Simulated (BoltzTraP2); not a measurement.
# LaN: the thermopower peaks and the band gap

LaN in the hexagonal space group P6₃mc, a = 4.101 Å and c = 5.720 Å. Bands from the unnamed code with LDA, interpolated and summed by BoltzTraP2 with a constant relaxation time.

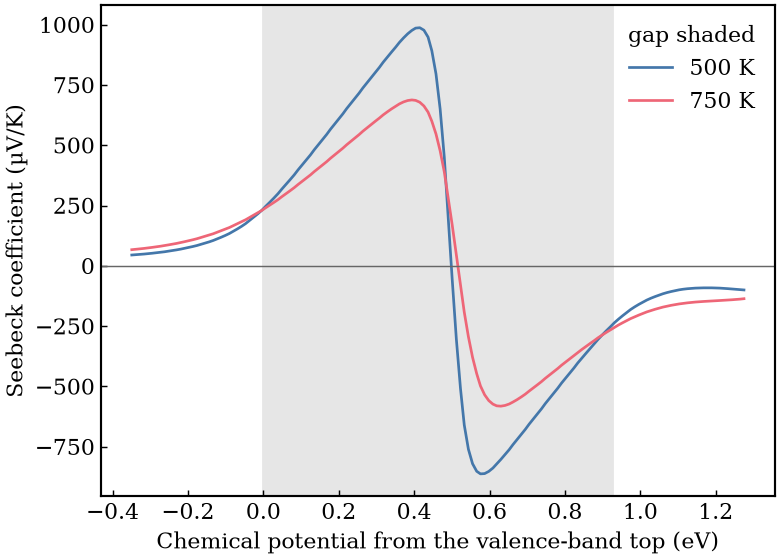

At 500 K S reaches 987 µV/K on the hole side of the gap and −863 µV/K on the electron side. It passes through zero at 0.50 eV, where the parts of holes and electrons cancel, close to the middle of the gap. The rule of Goldsmid and Sharp, E_g ≈ 2e|S|T at the largest |S|, gives 0.99 eV; the gap of these bands is 0.93 eV. LDA tends to make gaps too small, and the peaks with them. LaN normally takes another structure (Fm3̄m).

Values given without a source come from calculations.

Measured cost of this study's runs, whether or not they are used above (LDA, LaN, 4 atoms), all on 2 threads of Intel Xeon 6975P-C (Granite Rapids), shared host:

| program | run | k-mesh | cutoff | dense mesh | wall time |
| --- | --- | --- | --- | --- | --- |
| unnamed code | cell relaxation | 9×9×6 | 420 eV | – | 4.8 s |
| unnamed code | SCF, dense-mesh levels and bands, from a saved state | 9×9×6 | 420 eV | 18×18×10 | 10 s |
| BoltzTraP2 | BoltzTraP2 interpolation and integration | – | – | 18×18×10 | 3.9 s |
